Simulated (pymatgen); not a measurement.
# Powder pattern of MnCoGe

MnCoGe, hexagonal, space group P6₃/mmc (No. 194), a = 4.091 Å and c = 5.144 Å (computed by DFT). What is shown is a simulation from the crystal structure: Cu Kα₁ radiation (1.5406 Å), from 5° to 90°, kinematic theory, B factors of 0.5 to 0.6 Å². Lines under 1 % of the strongest are left out. Each line is drawn as a peak 0.34° wide.

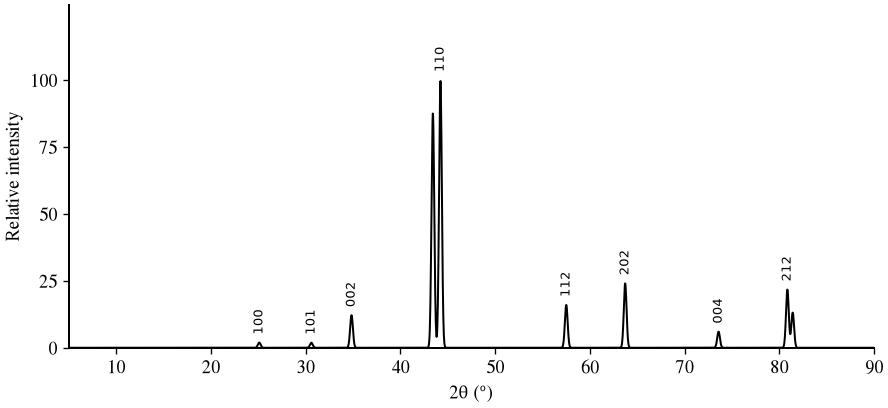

The highest line, (110), stands at 2θ = 44.24° (d = 2.046 Å). The next strongest, (102) at 43.44°, reaches 88 % of it. The first line, (100) at 25.11°, comes from the widest-spaced planes that reflect noticeably, 3.543 Å apart.

Run time: 2.5 s on 1 thread of Intel Xeon 6975P-C (Granite Rapids), shared host (pymatgen, X-ray powder pattern, MnCoGe).
